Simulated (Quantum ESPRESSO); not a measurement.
# Bilayer T-TiS2: surface electronic structure, part 7 of 9

Aim: the bands that angle-resolved photoemission would see on bilayer T-TiS2, and the vacuum level.

Quantum ESPRESSO 7.5; DFT, PBE, plane waves, ultrasoft GBRV pseudopotentials, scalar-relativistic.

So far, work function, upper face (eV): step 7 (planar potential and vacuum level) 5.86.

## Step 9: Before relaxation: self-consistent run

The unrelaxed cell shows how much of the result comes from relaxation.

Contents of scf.in:

```
&control
  calculation = 'scf'
  prefix = 'pes'
  outdir = './tmp'
  pseudo_dir = './pp'
  tprnfor = .true.
/
&system
  ibrav = 0
  nat = 6
  ntyp = 2
  ecutwfc = 40.0
  ecutrho = 200.0
  occupations = 'smearing'
  nbnd = 32
  smearing = 'fd'
  degauss = 0.00367
/
&electrons
  conv_thr = 6e-09
  mixing_beta = 0.3
  electron_maxstep = 120
  mixing_mode = 'local-TF'
/
ATOMIC_SPECIES
S 32.0600 s_pbe_v1.4.uspp.F.UPF
Ti 47.8670 ti_pbe_v1.4.uspp.F.UPF
CELL_PARAMETERS angstrom
 3.425741693 0.000000000 0.000000000
 -1.712870846 2.966779333 0.000000000
 0.000000000 0.000000000 23.878947381
ATOMIC_POSITIONS crystal
S 0.666666667 0.333333333 0.685915804
Ti 0.333333333 0.666666667 0.627201567
S 0.000000000 0.000000000 0.568467835
S 0.666666667 0.333333333 0.431474810
Ti 0.333333333 0.666666667 0.372706794
S 0.000000000 0.000000000 0.314084196
K_POINTS automatic
12 12 1 0 0 0
```

Started as:

```
> OMP_NUM_THREADS=1 mpirun -n 8 pw.x -nk 8 -in scf.in > scf.out
```

What it wrote:

```text
[banner, memory and clock lines left out]
Program PWSCF v.7.5 starts

          URL

     Message from routine setup:
     using ibrav=0 with symmetry is DISCOURAGED, use correct ibrav instead

     G-vector sticks info

     bravais-lattice index     =            0
     lattice parameter (alat)  =       6.4737  a.u.
     unit-cell volume          =    1637.7652 (a.u.)^3
     number of atoms/cell      =            6
     number of atomic types    =            2
     number of electrons       =        48.00
     number of Kohn-Sham states=           32
     kinetic-energy cutoff     =      40.0000  Ry
     charge density cutoff     =     200.0000  Ry
     scf convergence threshold =      6.0E-09
     mixing beta               =       0.3000
     number of iterations used =            8  local-TF  mixing
     Exchange-correlation=  SLA  PW   PBX  PBC
                           (   1   4   3   4   0   0   0)

     celldm(1)=   6.473714  celldm(2)=   0.000000  celldm(3)=   0.000000
     celldm(4)=   0.000000  celldm(5)=   0.000000  celldm(6)=   0.000000

     crystal axes: (cart. coord. in units of alat)
               a(1) = (   1.000000   0.000000   0.000000 )
               a(2) = (  -0.500000   0.866025   0.000000 )
               a(3) = (   0.000000   0.000000   6.970446 )

     reciprocal axes: (cart. coord. in units 2 pi/alat)
               b(1) = (  1.000000  0.577350 -0.000000 )
               b(2) = (  0.000000  1.154701  0.000000 )
               b(3) = (  0.000000 -0.000000  0.143463 )

     PseudoPot. # 1 for S  read from file:
     ./pp/s_pbe_v1.4.uspp.F.UPF
     Pseudo is Ultrasoft + core correction, Zval =  6.0
     Generated by new atomic code, or converted to UPF format
     Using radial grid of  907 points,  6 beta functions with:
                l(1) =   0
                l(2) =   0
                l(3) =   1
                l(4) =   1
                l(5) =   2
                l(6) =   2
     Q(r) pseudized with  8 coefficients,  rinner =    1.300   1.300   1.300
                                                       1.300   1.300

     PseudoPot. # 2 for Ti read from file:
     ./pp/ti_pbe_v1.4.uspp.F.UPF
     Pseudo is Ultrasoft + core correction, Zval = 12.0
     Generated by new atomic code, or converted to UPF format
     Using radial grid of  851 points,  6 beta functions with:
                l(1) =   0
                l(2) =   0
                l(3) =   1
                l(4) =   1
                l(5) =   2
                l(6) =   2
     Q(r) pseudized with  6 coefficients,  rinner =    1.000   1.000   1.000
                                                       1.000   1.000

     atomic species   valence    mass     pseudopotential
     S                 6.00    32.06000     S ( 1.00)
     Ti               12.00    47.86700     Ti( 1.00)

      6 Sym. Ops. (no inversion) found

   Cartesian axes

     site n.     atom                  positions (alat units)
         1        S      tau(   1) = (   0.5000000   0.2886751   4.7811391  )
         2        Ti     tau(   2) = (  -0.0000000   0.5773503   4.3718746  )
         3        S      tau(   3) = (   0.0000000   0.0000000   3.9624743  )
         4        S      tau(   4) = (   0.5000000   0.2886751   3.0075719  )
         5        Ti     tau(   5) = (  -0.0000000   0.5773503   2.5979326  )
         6        S      tau(   6) = (   0.0000000   0.0000000   2.1893069  )

     number of k points=    19  Fermi-Dirac smearing, width (Ry)=  0.0037
                       cart. coord. in units 2pi/alat
        k(    1) = (   0.0000000   0.0000000   0.0000000), wk =   0.0138889
        k(    2) = (   0.0000000   0.0962250   0.0000000), wk =   0.0833333
        k(    3) = (   0.0000000   0.1924501   0.0000000), wk =   0.0833333
        k(    4) = (   0.0000000   0.2886751   0.0000000), wk =   0.0833333
        k(    5) = (   0.0000000   0.3849002   0.0000000), wk =   0.0833333
        k(    6) = (   0.0000000   0.4811252   0.0000000), wk =   0.0833333
        k(    7) = (   0.0000000  -0.5773503   0.0000000), wk =   0.0416667
        k(    8) = (   0.0833333   0.1443376   0.0000000), wk =   0.0833333
        k(    9) = (   0.0833333   0.2405626   0.0000000), wk =   0.1666667
        k(   10) = (   0.0833333   0.3367877   0.0000000), wk =   0.1666667
        k(   11) = (   0.0833333   0.4330127   0.0000000), wk =   0.1666667
        k(   12) = (   0.0833333   0.5292377   0.0000000), wk =   0.1666667
        k(   13) = (   0.1666667   0.2886751   0.0000000), wk =   0.0833333
        k(   14) = (   0.1666667   0.3849002   0.0000000), wk =   0.1666667
        k(   15) = (   0.1666667   0.4811252   0.0000000), wk =   0.1666667
        k(   16) = (   0.1666667   0.5773503   0.0000000), wk =   0.0833333
        k(   17) = (   0.2500000   0.4330127   0.0000000), wk =   0.0833333
        k(   18) = (   0.2500000   0.5292377   0.0000000), wk =   0.1666667
        k(   19) = (   0.3333333   0.5773503   0.0000000), wk =   0.0277778

     Dense  grid:    78473 G-vectors     FFT dimensions: (  30,  30, 216)

     Smooth grid:    55855 G-vectors     FFT dimensions: (  27,  27, 192)

     Check: negative core charge=   -0.000002

     Initial potential from superposition of free atoms

     starting charge      45.9998, renormalised to      48.0000

     negative rho (up, down):  6.421E-03 0.000E+00
     Starting wfcs are   36 randomized atomic wfcs

     per-process dynamical memory:    82.8 Mb

     Self-consistent Calculation

     iteration #  1     ecut=    40.00 Ry     beta= 0.30
     Davidson diagonalization with overlap
     ethr =  1.00E-02,  avg # of iterations =  2.4

     Threshold (ethr) on eigenvalues was too large:
     Diagonalizing with lowered threshold

     Davidson diagonalization with overlap
     ethr =  6.77E-04,  avg # of iterations =  2.0

     negative rho (up, down):  5.203E-03 0.000E+00

     total energy              =    -335.54074401 Ry
     estimated scf accuracy    <       0.40697657 Ry

     iteration #  2     ecut=    40.00 Ry     beta= 0.30
     Davidson diagonalization with overlap
     ethr =  8.48E-04,  avg # of iterations =  1.0

     negative rho (up, down):  3.655E-03 0.000E+00

     total energy              =    -335.45659247 Ry
     estimated scf accuracy    <       0.27008473 Ry

     iteration #  3     ecut=    40.00 Ry     beta= 0.30
     Davidson diagonalization with overlap
     ethr =  5.63E-04,  avg # of iterations =  2.0

     negative rho (up, down):  3.158E-03 0.000E+00

     total energy              =    -335.46549597 Ry
     estimated scf accuracy    <       0.08154948 Ry

[...]
iteration #  9     ecut=    40.00 Ry     beta= 0.30
     Davidson diagonalization with overlap
     ethr =  2.88E-06,  avg # of iterations =  3.1

     negative rho (up, down):  6.168E-03 0.000E+00

     total energy              =    -335.46693187 Ry
     estimated scf accuracy    <       0.00070983 Ry

     iteration # 10     ecut=    40.00 Ry     beta= 0.30
     Davidson diagonalization with overlap
     ethr =  1.48E-06,  avg # of iterations =  3.7

     negative rho (up, down):  5.728E-03 0.000E+00

     total energy              =    -335.46710698 Ry
     estimated scf accuracy    <       0.00010377 Ry

     iteration # 11     ecut=    40.00 Ry     beta= 0.30
     Davidson diagonalization with overlap
     ethr =  2.16E-07,  avg # of iterations =  2.7

     negative rho (up, down):  5.125E-03 0.000E+00

     total energy              =    -335.46707228 Ry
     estimated scf accuracy    <       0.00017989 Ry

     iteration # 12     ecut=    40.00 Ry     beta= 0.30
     Davidson diagonalization with overlap
     ethr =  2.16E-07,  avg # of iterations =  2.4

     negative rho (up, down):  5.398E-03 0.000E+00

     total energy              =    -335.46711237 Ry
     estimated scf accuracy    <       0.00006922 Ry

     iteration # 13     ecut=    40.00 Ry     beta= 0.30
     Davidson diagonalization with overlap
     ethr =  1.44E-07,  avg # of iterations =  1.0

     negative rho (up, down):  5.630E-03 0.000E+00

     total energy              =    -335.46711610 Ry
     estimated scf accuracy    <       0.00000738 Ry

     iteration # 14     ecut=    40.00 Ry     beta= 0.30
     Davidson diagonalization with overlap
     ethr =  1.54E-08,  avg # of iterations =  3.0

     negative rho (up, down):  5.652E-03 0.000E+00

     total energy              =    -335.46711724 Ry
     estimated scf accuracy    <       0.00000124 Ry

     iteration # 15     ecut=    40.00 Ry     beta= 0.30
     Davidson diagonalization with overlap
     ethr =  2.59E-09,  avg # of iterations =  3.1

     negative rho (up, down):  5.664E-03 0.000E+00

     total energy              =    -335.46711763 Ry
     estimated scf accuracy    <       0.00000014 Ry

     iteration # 16     ecut=    40.00 Ry     beta= 0.30
     Davidson diagonalization with overlap
     ethr =  2.86E-10,  avg # of iterations =  3.7

     negative rho (up, down):  5.669E-03 0.000E+00

     total energy              =    -335.46711764 Ry
     estimated scf accuracy    <       0.00000015 Ry

     iteration # 17     ecut=    40.00 Ry     beta= 0.30
     Davidson diagonalization with overlap
     ethr =  2.86E-10,  avg # of iterations =  2.1

     negative rho (up, down):  5.687E-03 0.000E+00

     total energy              =    -335.46711766 Ry
     estimated scf accuracy    <       0.00000003 Ry

     iteration # 18     ecut=    40.00 Ry     beta= 0.30
     Davidson diagonalization with overlap
     ethr =  5.87E-11,  avg # of iterations =  2.1

     negative rho (up, down):  5.688E-03 0.000E+00

     total energy              =    -335.46711766 Ry
     estimated scf accuracy    <          9.6E-09 Ry

     iteration # 19     ecut=    40.00 Ry     beta= 0.30
     Davidson diagonalization with overlap
     ethr =  1.99E-11,  avg # of iterations =  2.6

     negative rho (up, down):  5.696E-03 0.000E+00

     End of self-consistent calculation

          k = 0.0000 0.0000 0.0000 (  7075 PWs)   bands (ev):

   -57.0724 -57.0720 -33.3036 -33.3029 -33.2523 -33.2523 -33.2518 -33.2518
   -12.9578 -12.8753 -11.7146 -11.5821  -4.1720  -3.7134  -2.2185  -2.2185
    -2.2093  -2.2093  -1.0786  -0.2849   0.5810   0.5810   0.6159   0.6159
     1.0564   1.0564   1.0602   1.0602   1.6843   1.9330   4.2432   4.2449

          k = 0.0000 0.0962 0.0000 (  7065 PWs)   bands (ev):

   -57.0716 -57.0712 -33.3020 -33.3013 -33.2607 -33.2602 -33.2542 -33.2537
   -12.8779 -12.7960 -11.6889 -11.5610  -4.0804  -3.6296  -2.4876  -2.4119
    -2.1896  -2.1782  -0.8262  -0.1635  -0.0942  -0.0611   0.1924   0.2280
     1.2327   1.2373   1.4282   1.4364   1.8263   2.0837   3.9622   4.0077

          k = 0.0000 0.1925 0.0000 (  7037 PWs)   bands (ev):

   -57.0696 -57.0691 -33.2976 -33.2969 -33.2835 -33.2829 -33.2594 -33.2589
   -12.6493 -12.5698 -11.6176 -11.5027  -3.8235  -3.4038  -2.9451  -2.7937
    -2.1203  -2.1034  -1.2155  -1.1607  -0.4966  -0.2916  -0.2503  -0.0137
     1.1775   1.2100   1.8454   1.8589   2.0818   2.3199   3.5328   3.6328

          k = 0.0000 0.2887 0.0000 (  7023 PWs)   bands (ev):

   -57.0667 -57.0663 -33.3147 -33.3141 -33.2912 -33.2906 -33.2665 -33.2659
   -12.3079 -12.2338 -11.5168 -11.4223  -3.5586  -3.2947  -3.2378  -3.0032
    -2.3002  -2.1852  -2.0619  -2.0375  -0.6449  -0.5970  -0.5097  -0.2049
     1.0040   1.0701   2.0658   2.0873   2.2638   2.4518   3.4617   3.7337

          k = 0.0000 0.3849 0.0000 (  7003 PWs)   bands (ev):

[...]
k = 0.0000 0.4811 0.0000 (  6982 PWs)   bands (ev):

[...]
k = 0.0000-0.5774 0.0000 (  6942 PWs)   bands (ev):

[...]
k = 0.0833 0.1443 0.0000 (  7049 PWs)   bands (ev):

[...]
k = 0.0833 0.2406 0.0000 (  7028 PWs)   bands (ev):

[...]
k = 0.0833 0.3368 0.0000 (  7014 PWs)   bands (ev):

[...]
k = 0.0833 0.4330 0.0000 (  6977 PWs)   bands (ev):

[...]
k = 0.0833 0.5292 0.0000 (  6952 PWs)   bands (ev):

[...]
k = 0.1667 0.2887 0.0000 (  7021 PWs)   bands (ev):

[...]
k = 0.1667 0.3849 0.0000 (  6987 PWs)   bands (ev):

[...]
k = 0.1667 0.4811 0.0000 (  6968 PWs)   bands (ev):

[...]
k = 0.1667 0.5774 0.0000 (  6978 PWs)   bands (ev):

[...]
k = 0.2500 0.4330 0.0000 (  6969 PWs)   bands (ev):

[...]
k = 0.2500 0.5292 0.0000 (  6992 PWs)   bands (ev):

   -57.0601 -57.0596 -33.3533 -33.3527 -33.3174 -33.3168 -33.2769 -33.2762
   -11.3090 -11.2826 -11.2446 -11.2314  -3.9147  -3.8943  -3.5650  -3.4664
    -2.8735  -2.8349  -2.1400  -2.0675  -1.9025  -1.7433  -1.5392  -1.4582
     1.6121   1.6528   2.1404   2.2234   2.2386   2.2781   3.5427   3.6823

          k = 0.3333 0.5774 0.0000 (  6966 PWs)   bands (ev):

   -57.0597 -57.0593 -33.3379 -33.3378 -33.3373 -33.3373 -33.2761 -33.2755
   -11.2399 -11.2374 -11.2217 -11.2150  -3.5872  -3.5845  -3.5033  -3.4983
    -3.4560  -3.3484  -2.0611  -1.8949  -1.8129  -1.8118  -1.6878  -1.6871
     1.6939   1.7003   2.1817   2.1826   2.2783   2.2794   3.7484   3.7494

     the Fermi energy is     0.6253 ev

!    total energy              =    -335.46711767 Ry
     estimated scf accuracy    <          3.1E-09 Ry
     smearing contrib. (-TS)   =      -0.00039233 Ry
     internal energy E=F+TS    =    -335.46672533 Ry

     The total energy is F=E-TS. E is the sum of the following terms:
     one-electron contribution =   -1867.37023341 Ry
     hartree contribution      =     937.06937529 Ry
     xc contribution           =     -69.79157342 Ry
     ewald contribution        =     664.62570621 Ry

     convergence has been achieved in  19 iterations

     negative rho (up, down):  5.696E-03 0.000E+00

     Forces acting on atoms (cartesian axes, Ry/au):

     atom    1 type  1   force =     0.00000000    0.00000000    0.00622408
     atom    2 type  2   force =     0.00000000    0.00000000   -0.00062958
     atom    3 type  1   force =     0.00000000   -0.00000000   -0.00446070
     atom    4 type  1   force =     0.00000000    0.00000000    0.00439558
     atom    5 type  2   force =     0.00000000    0.00000000    0.00140534
     atom    6 type  1   force =     0.00000000    0.00000000   -0.00693473

     Total force =     0.011332     Total SCF correction =     0.000164

     XML data file, charge density, pseudopotentials, collected wavefunctions

                                        0.00s GPU  (     208 calls)
```

The job ended after 32 s (8 MPI ranks of Arm Neoverse V2, shared host).

This step gave:

- free energy: -4564.2627 eV
- Fermi energy: 0.6253 eV
- gap on the k-mesh: 0.07863 eV

## Step 10: Before relaxation: planar potential

pp.x writes the bare plus Hartree potential and average.x takes its planar mean, whose flat part in the vacuum is the vacuum level.

Contents of pp.in:

```
&inputpp
  prefix = 'pes'
  outdir = './tmp'
  filplot = 'v.dat'
  plot_num = 11
/
```

Contents of average.in:

```
1
v.dat
1.0
400
3
3.779
```

Started as:

```
> OMP_NUM_THREADS=1 pp.x -in pp.in > pp.out
> OMP_NUM_THREADS=1 average.x < average.in > average.out
```

What it wrote:

```text
[banner, memory and clock lines left out]
Program POST-PROC v.7.5 starts

          URL

     ./tmp/pes.save/

     IMPORTANT: XC functional enforced from input :
     Exchange-correlation= PBE
                           (   1   4   3   4   0   0   0)
     Any further DFT definition will be discarded
     Please, verify this is what you really want

     G-vector sticks info

     Check: negative core charge=   -0.000002

     negative rho (up, down):  5.696E-03 0.000E+00

     Calling punch_plot, plot_num =  11
     Writing data to file  v.dat
     Message from routine chdens:
     namelist plot not found or invalid, exiting
```

Wall time 1.9 s (1 MPI rank).

This step gave:

```yaml
ionisation_potential_upper_face: 5.829 eV
upper_vacuum_level_less_the_lowest_empty_level_kohn_sham_affinity: 5.750 eV
ionisation_potential_lower_face: 5.829 eV
```

The planar mean, electrostatic potential oscillates, so the rows of the table below give means over windows of 1 Å about each position, cut where the curve ends. Its maxima inside the range that stand out by 2 % of the span (Å: eV): 8.2: -5.93, 9.7: -5.88, 11.9: 5.34, 14.2: -5.89, 15.7: -5.89. Its minima: 7.5: -11.1, 8.9: -14.3, 10.3: -11.2, 13.6: -11.2, 15.0: -14.3, 16.4: -11.1.

From the valence-band maximum. Planar mean, electrostatic potential against z; means over each step:

```tsv
z (Å)	planar mean, electrostatic potential (eV)
0	5.83
1	5.83
2	5.83
3	5.83
4	5.83
5	5.80
6	5.26
7	-3.28
8	-8.32
9	-11.7
10	-8.72
11	-0.396
12	5.08
13	-2.18
14	-8.43
15	-11.8
16	-8.53
17	-1.46
18	5.44
19	5.81
20	5.83
21	5.83
22	5.83
23	5.83
```

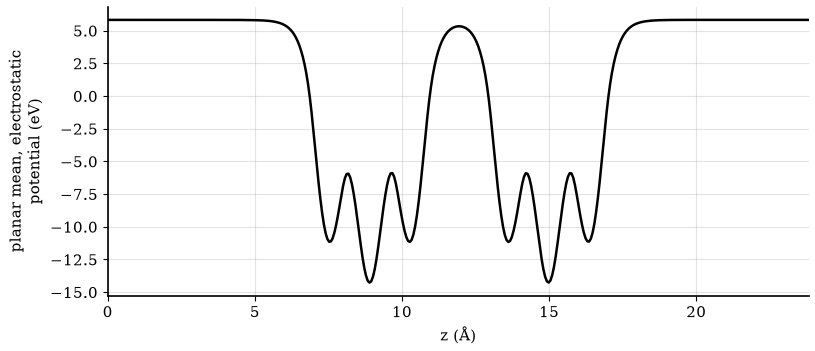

Planar mean, electrostatic potential, plotted against z.

(Continued in part 8 of 9.)

[Logs are printed without paths, hosts, clocks, repeated set-up lines and the standing remarks that a program may print on its own settings, such as how far it seeks lower states.]

[Hosts, paths, dates, database ids (printed as entryN), source tags and the programs' standing remarks are cut or masked in the printed files.]

[Maps of the electrostatic potential energy from the unnamed code leave out the sawtooth potential of an applied field or a dipole correction, so their vacuum need not be flat; work functions include it.]
